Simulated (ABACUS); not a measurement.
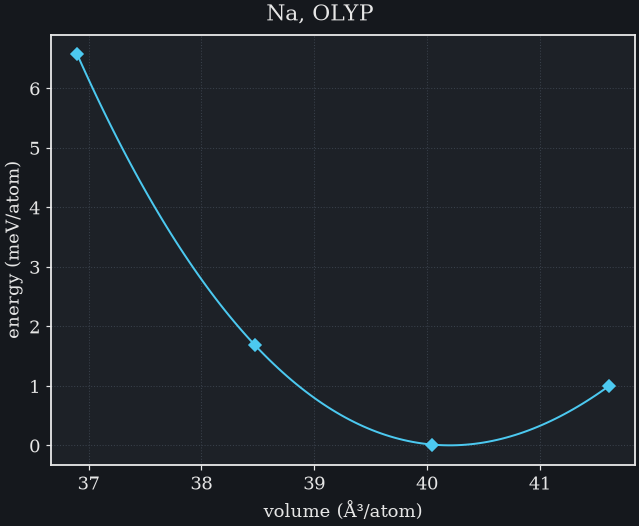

Plotted: energy against volume for Na, space group Im-3m (No. 229).

Structure:
```
CELL_PARAMETERS angstrom
-2.14100 2.14100 2.14100
2.14100 -2.14100 2.14100
2.14100 2.14100 -2.14100
ATOMIC_POSITIONS crystal
Na 0.00000 0.00000 0.00000
```

Calculation (ABACUS 3.10.1): DFT in plane waves or numerical atomic orbitals with pseudopotentials, no spin polarisation; energies at scaled volumes of the given cell, shape and fractions fixed, counted from the fit's minimum, third-order Birch-Murnaghan fit. Level: OLYP.

- k mesh: 7×7×7
- occupations: Fermi–Dirac
- smearing width: 0.05 eV
- potentials: PseudoDojo NC SR 0.4.1 PBE standard
- wave cutoff: 1211 eV
- density cutoff: 4844 eV
- program settings: basis pw

### How stiff is the solid, and where is its volume at rest?

A third-order Birch–Murnaghan fit gives V0 = 40.20 Å³/atom, B0 = 6.8 GPa and B′ = 3.7.

Cost: 4 of the runs behind this (OLYP equation of state) needed 2.6 to 3 s of wall time each, on 4 MPI ranks of Intel Xeon Platinum 8488C (Sapphire Rapids). The hosts were shared with other jobs.
